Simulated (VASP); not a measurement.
# Structure of CeCuSn

CeCuSn in the hexagonal space group P6₃/mmc; a = 4.580 Å and c = 7.971 Å. This is the relaxed structure, by rev-vdW-DF2+U in VASP.

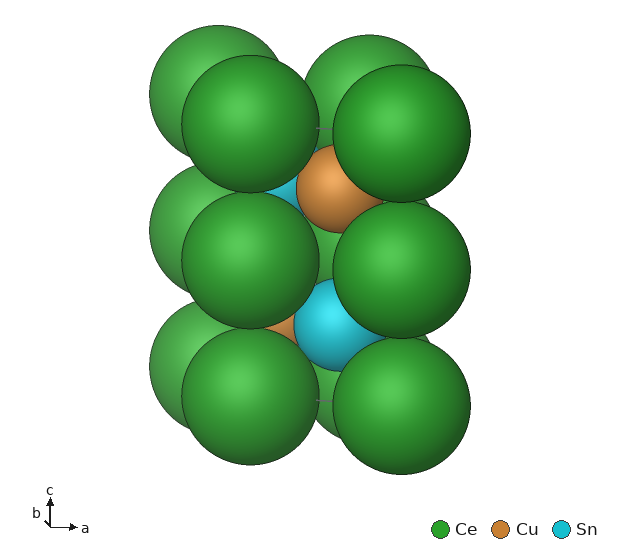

Balls are drawn so that nearest neighbours touch.

Around each Ce lie six Sn, six Cu and two Ce, twelve at 3.31 Å and two at 3.99 Å. Each Cu has six Ce and three Sn neighbours, three at 2.64 Å and six at 3.31 Å, at the corners of a distorted tricapped trigonal prism. Around each Sn lie six Ce and three Cu, at the corners of a distorted tricapped trigonal prism, three at 2.64 Å and six at 3.31 Å.

With 2 formula units in a cell of 144.8 Å³ the density is 7.39 g/cm³. The relaxed cell's volume is 1.2 % larger than the measured one.

Cost of the run (VASP, cell relaxation, rev-vdW-DF2+U, spin-polarised, CeCuSn, 6 atoms, k-mesh 7×7×4, cutoff 400 eV): 23 min of wall time on 4 MPI ranks of Intel Xeon 6975P-C (Granite Rapids), shared host.
